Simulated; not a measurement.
## Geometry relaxation of Ti$_{4}$Cl (part 1 of 2)

Ti$_{4}$Cl (slab, 5 atoms in the cell), computed with DFT PBE, scalar-relativistic, plane waves, PAW, PAW set soft_1, no spin polarisation.

The structure derives from an entry of the Crystallography Open Database. The input holds or restrains some coordinates. Forces given for the steps count only the free coordinates. Figures and captions count atoms from 1; the log counts them from 0 in places.

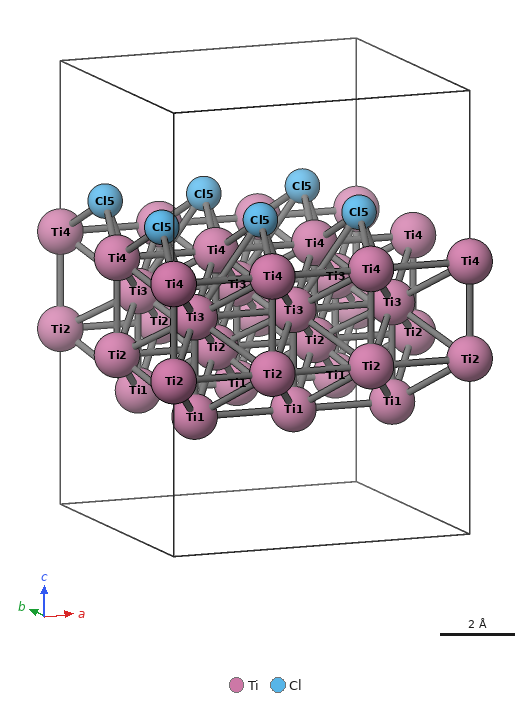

Fig. 1: The input geometry (ball-and-stick view of the 3 × 2 repeat of the cell, with the vacuum cut short, seen slightly off an axis; atoms are numbered from 1 in the order of the input). An atom can appear more than once, as a periodic image.

## Input file
```yaml
crystal:
  lattice:
    - [2.9075446938, 0.0, 0.0]
    - [0.0, 4.1118891392, 0.0]
    - [0.0, 0.0, 19.6535692687]
  atoms:
    - { symbol: Ti, position: [0.5, 0.5, 0.2035253722] }
    - { symbol: Ti, position: [0.0, 0.0, 0.2774952616] }
    - { symbol: Ti, position: [0.5, 0.5, 0.3439484703] }
    - { symbol: Ti, position: [0.0, 0.0, 0.414864555] }
    - { symbol: Cl, position: [0.1666666667, 0.5, 0.4748107982] }
basis:
  ecutwfc: 420
kpoints:
  mp_grid: { grid: [9, 7, 1] }
hamiltonian:
  xc: pbe
  pseudopotentials: { kind: paw, paw: { folder: soft_1 } }
scf:
  occupations: { method: gaussian, width: 0.1 }
output:
  forces: true
  eigenvalues: true
relax:
  adjacent_minimum: "off"
  f_tol: 0.025
  max_steps: 16
  constraints: [{ sites: [0, 1, 2, 3] }, { sites: [4], fix: xy }]
efield:
  axis: 3
  dipole_correction: true
  ramp_width: 0.04
```

Machine: 1 thread of Arm Neoverse V2, 24 GiB of memory available, shared host.

Command:
```bash
dft run input.yaml --threads 1 --pin off --max-ram 3072MiB --backend cpu --events-out ev --progress --plain --runs-dir out
```

## Log
```
Engine: dft, aarch64-unknown-linux-gnu
Pseudopotentials: kind: paw
Pseudopotential: Ti, paw, valence charge 12, recommended cutoff 420 eV (normal), [file]
Pseudopotential: Cl, paw, valence charge 7, recommended cutoff 420 eV (normal), [file]
Functional definition: PBE
  parameter kappa = 0.804
  parameter beta = 0.06672455060314922
  exchange = pbe_x(kappa = kappa, mu = beta*pi^2/3)
  correlation = pbe_c(beta = beta)
Crystal: 5 atoms, lattice volume = 234.968 Å³
Basis set: ecut = 420 eV, 4573 PW (Γ), exchange–correlation on 40×60×270 points (8 copies of the dense FFT grid, shifted against one another)
Bands: 33, of which v1, the nominal top of the filled ones, is band 28 counted from 1 (27 counted from 0)
Symmetry: 2 space group operations
Space group: Pm (ITA 6), of the structure as read, at distance tolerance 6.2e-5 Å
k-points: 20 of 63 (time reversal used)
Non-local potential: Ti, projectors of the file, l = 0: 3, l = 1: 2, l = 2: 3, l = 3: 1
Non-local potential: Cl, projectors of the file, l = 0: 2, l = 1: 2, l = 2: 1
PAW form: soft (Blöchl's): semilocal exchange-correlation on the pseudo side does not see the compensation charge
PAW one-centre angular grid: Ti, 590 points (default); XC on 64 Gauss nodes
PAW one-centre angular grid: Cl, 110 points (default); XC on 64 Gauss nodes
Initial density: superposition of atomic densities (neutral atoms: chi_scale 0, normalization atom)
Initial wavefunctions: pseudopotential atomic-orbital guess
Functional: x = pbe(κ = 0.804, μ = 0.2195149727645171), c = pbe(β = 0.06672455060314922)
SCF iter   1: F=—  HF=-11082.514317 eV  |F-HF|=—  |Δ(HF+E_count)|=         —  Δρ=5.54e-2  dr2=5.01e1  ethr=3.10e-3  p=0.000 e·Å  D=6.06e-7 V/Å  ΔV_dip=-0.00 eV  dr2_dipole=3.23e-4  V_vac-E_F(+/−)=7.73/7.73 eV  ⟨swp⟩=9.0  Hψ=3251  notcnv=0
efield: sawtooth ramp at fractional position 0.8192 (placed from the atoms, in the widest stretch of the axis that holds none; the zero of the levels goes with the place), width 0.0400; the density the first Hamiltonian is built on has a dipole p = 0.000 e·Å; the dipole correction subtracts the counter field D = 6.06e-7 V/Å, which shifts the + side's vacuum level by -0.00 eV against the − side's; the planar-averaged density in the ramp window peaks in size at 2.4e-6 e/Å³
preconditioner: auto → LDOS  [metal: Δε(μ)=0.052 eV  Ē_g=4.387 eV  σ=0.100 eV  W_gap=0.28  n_scr=30 (ndim 8)  ℏωp=11.6 eV  f_vac=0.546  D(μ)=8.53/eV (n_scr^D=60)  β→1.0]
SCF iter   2: F=—  HF=-11079.214297 eV  |F-HF|=—  |Δ(HF+E_count)|=    3.30e0  Δρ=4.84e-2  dr2=3.23e1  ethr=3.10e-3  p=-0.117 e·Å  D=-9.01e-2 V/Å  ΔV_dip=1.77 eV  dr2_dipole=5.98e0  V_vac-E_F(+/−)=2.70/0.93 eV  ⟨swp⟩=7.1  Hψ=2269  notcnv=0  defer=8
SCF iter   3: F=—  HF=-11077.556222 eV  |F-HF|=—  |Δ(HF+E_count)|=    1.66e0  Δρ=1.20e-2  dr2=1.28e0  ethr=3.10e-3  p=-0.021 e·Å  D=-1.59e-2 V/Å  ΔV_dip=0.31 eV  dr2_dipole=1.49e-2  V_vac-E_F(+/−)=4.36/4.04 eV  ⟨swp⟩=6.2  Hψ=2105  notcnv=0  defer=5
SCF iter   4: F=—  HF=-11077.459314 eV  |F-HF|=—  |Δ(HF+E_count)|=   9.69e-2  Δρ=5.77e-3  dr2=2.42e-1  ethr=2.32e-3  p=-0.050 e·Å  D=-3.86e-2 V/Å  ΔV_dip=0.76 eV  dr2_dipole=1.23e-1  V_vac-E_F(+/−)=3.67/2.91 eV  ⟨swp⟩=3.3  Hψ=1058  notcnv=0  defer=2
SCF iter   5: F=—  HF=-11077.458792 eV  |F-HF|=—  |Δ(HF+E_count)|=   5.22e-4  Δρ=3.28e-3  dr2=1.40e-1  ethr=4.39e-4  p=-0.035 e·Å  D=-2.73e-2 V/Å  ΔV_dip=0.54 eV  dr2_dipole=3.59e-2  V_vac-E_F(+/−)=3.43/2.89 eV  ⟨swp⟩=2.3  Hψ=1016  notcnv=0  defer=2
SCF iter   6: F=—  HF=-11077.450259 eV  |F-HF|=—  |Δ(HF+E_count)|=   8.53e-3  Δρ=1.04e-3  dr2=1.07e-2  ethr=2.54e-4  p=-0.021 e·Å  D=-1.62e-2 V/Å  ΔV_dip=0.32 eV  dr2_dipole=5.02e-3  V_vac-E_F(+/−)=3.43/3.11 eV  ⟨swp⟩=1.8  Hψ=762  notcnv=0  defer=1
SCF iter   7: F=—  HF=-11077.449935 eV  |F-HF|=—  |Δ(HF+E_count)|=   3.25e-4  Δρ=4.30e-4  dr2=6.68e-4  ethr=1.94e-5  p=-0.010 e·Å  D=-7.73e-3 V/Å  ΔV_dip=0.15 eV  dr2_dipole=1.99e-5  V_vac-E_F(+/−)=3.39/3.23 eV  ⟨swp⟩=2.1  Hψ=844  notcnv=0  defer=1
SCF iter   8: F=—  HF=-11077.449965 eV  |F-HF|=—  |Δ(HF+E_count)|=   2.99e-5  Δρ=1.67e-4  dr2=1.68e-4  ethr=1.21e-6  p=-0.006 e·Å  D=-4.96e-3 V/Å  ΔV_dip=0.10 eV  dr2_dipole=1.27e-5  V_vac-E_F(+/−)=3.37/3.27 eV  ⟨swp⟩=2.3  Hψ=1031  notcnv=0  defer=1
SCF iter   9: F=—  HF=-11077.449972 eV  |F-HF|=—  |Δ(HF+E_count)|=   6.92e-6  Δρ=7.23e-5  dr2=5.48e-5  ethr=3.05e-7  p=-0.006 e·Å  D=-4.25e-3 V/Å  ΔV_dip=0.08 eV  dr2_dipole=1.37e-5  V_vac-E_F(+/−)=3.37/3.28 eV  ⟨swp⟩=2.0  Hψ=812  notcnv=0  defer=1
SCF iter  10: F=-11077.449964 eV  HF=-11077.449972 eV  |F-HF|=7.87e-6  |Δ(HF+E_count)|=   2.51e-7  Δρ=2.81e-5  dr2=7.45e-6  ethr=2.84e-8  p=-0.005 e·Å  D=-4.22e-3 V/Å  ΔV_dip=0.08 eV  dr2_dipole=1.97e-6  V_vac-E_F(+/−)=3.37/3.28 eV  ⟨swp⟩=12.9  Hψ=3693  notcnv=0
SCF 1 converged in 10 iterations: F = -11077.449964 eV  dr2 = 7.45e-6
  greatest PAW one-centre occupation: 0.999 electrons in one spin orbital (limit 2), on the Ti atom at site 1 (counted from 0), in its partial waves of l = 0
relax step   1: F+E_penalty+E_count = -11077.44996405 eV  Δ(F+E_penalty+E_count) = +0.000e0 eV  max|allowed force component| = 3.329e-1 eV/Å  Δτ_max = 0.0000 Å  (10 SCF iters, dr2 threshold 1.56e-5 eV, accepted)
Initial density: handed on by an earlier stage of this run
Initial wavefunctions: those handed on with the density
iter 1 solved again at ethr=2.38e-5 eV; its pass at ethr=3.10e-3 eV (dr2=1.31e-2 eV) is discarded
SCF iter   1: F=—  HF=-11077.464853 eV  |F-HF|=—  |Δ(HF+E_count)|=         —  Δρ=1.39e-3  dr2=1.32e-2  ethr=2.38e-5  p=-0.005 e·Å  D=-4.22e-3 V/Å  ΔV_dip=0.08 eV  dr2_dipole=3.06e-3  V_vac-E_F(+/−)=3.37/3.29 eV  ⟨swp⟩=2.3  Hψ=2081  notcnv=0
efield: sawtooth ramp at fractional position 0.8192 (handed on by an earlier solve), width 0.0400; the density the first Hamiltonian is built on has a dipole p = -0.005 e·Å; the dipole correction subtracts the counter field D = -4.22e-3 V/Å, which shifts the + side's vacuum level by +0.08 eV against the − side's; the planar-averaged density in the ramp window peaks in size at 2.9e-6 e/Å³
preconditioner: auto → LDOS  [metal: Δε(μ)=0.056 eV  Ē_g=3.557 eV  σ=0.100 eV  W_gap=0.30  n_scr=30 (ndim 8)  ℏωp=11.2 eV  f_vac=0.562  D(μ)=7.16/eV (n_scr^D=46)  β→1.0]
SCF iter   2: F=—  HF=-11077.462891 eV  |F-HF|=—  |Δ(HF+E_count)|=   1.96e-3  Δρ=6.72e-4  dr2=1.75e-3  ethr=2.38e-5  p=-0.013 e·Å  D=-9.67e-3 V/Å  ΔV_dip=0.19 eV  dr2_dipole=2.25e-4  V_vac-E_F(+/−)=3.47/3.28 eV  ⟨swp⟩=2.0  Hψ=859  notcnv=0
SCF iter   3: F=—  HF=-11077.462754 eV  |F-HF|=—  |Δ(HF+E_count)|=   1.37e-4  Δρ=4.89e-4  dr2=1.11e-3  ethr=3.18e-6  p=-0.013 e·Å  D=-9.81e-3 V/Å  ΔV_dip=0.19 eV  dr2_dipole=2.95e-6  V_vac-E_F(+/−)=3.47/3.28 eV  ⟨swp⟩=3.1  Hψ=1082  notcnv=0
SCF iter   4: F=—  HF=-11077.462558 eV  |F-HF|=—  |Δ(HF+E_count)|=   1.96e-4  Δρ=1.46e-4  dr2=1.35e-4  ethr=2.01e-6  p=-0.014 e·Å  D=-1.08e-2 V/Å  ΔV_dip=0.21 eV  dr2_dipole=6.53e-6  V_vac-E_F(+/−)=3.49/3.28 eV  ⟨swp⟩=2.0  Hψ=880  notcnv=0
SCF iter   5: F=—  HF=-11077.462558 eV  |F-HF|=—  |Δ(HF+E_count)|=   9.50e-8  Δρ=7.72e-5  dr2=2.78e-5  ethr=2.45e-7  p=-0.014 e·Å  D=-1.10e-2 V/Å  ΔV_dip=0.22 eV  dr2_dipole=8.44e-7  V_vac-E_F(+/−)=3.50/3.28 eV  ⟨swp⟩=2.0  Hψ=875  notcnv=0
iter 6 did not close the SCF: its close was put off until two iterations running show no level that it waits for move by more than its bar (scf_convergence_deferred on its scf_iter line)
SCF iter   6: F=-11077.462554 eV  HF=-11077.462556 eV  |F-HF|=2.88e-6  |Δ(HF+E_count)|=   1.14e-6  Δρ=2.46e-5  dr2=3.22e-6  ethr=1.26e-8  p=-0.014 e·Å  D=-1.12e-2 V/Å  ΔV_dip=0.22 eV  dr2_dipole=3.19e-7  V_vac-E_F(+/−)=3.50/3.28 eV  ⟨swp⟩=11.2  Hψ=3231  notcnv=0
SCF iter   7: F=-11077.462557 eV  HF=-11077.462557 eV  |F-HF|=2.44e-8  |Δ(HF+E_count)|=   1.34e-7  Δρ=5.91e-6  dr2=1.02e-7  ethr=5.85e-9  p=-0.015 e·Å  D=-1.12e-2 V/Å  ΔV_dip=0.22 eV  dr2_dipole=3.70e-9  V_vac-E_F(+/−)=3.50/3.28 eV  ⟨swp⟩=3.0  Hψ=2147  notcnv=0
SCF 2 converged in 7 iterations: F = -11077.462557 eV  dr2 = 1.02e-7
relax step   2: F+E_penalty+E_count = -11077.46255665 eV  Δ(F+E_penalty+E_count) = -1.259e-2 eV  max|allowed force component| = 1.857e-1 eV/Å  Δτ_max = 0.0485 Å  (7 SCF iters, dr2 threshold 6.93e-6 eV, accepted)
```

The PBE relaxation behind this (5 atoms in its input) took 70 s on one thread of Arm Neoverse V2. The machine was shared, and the program was a development build.
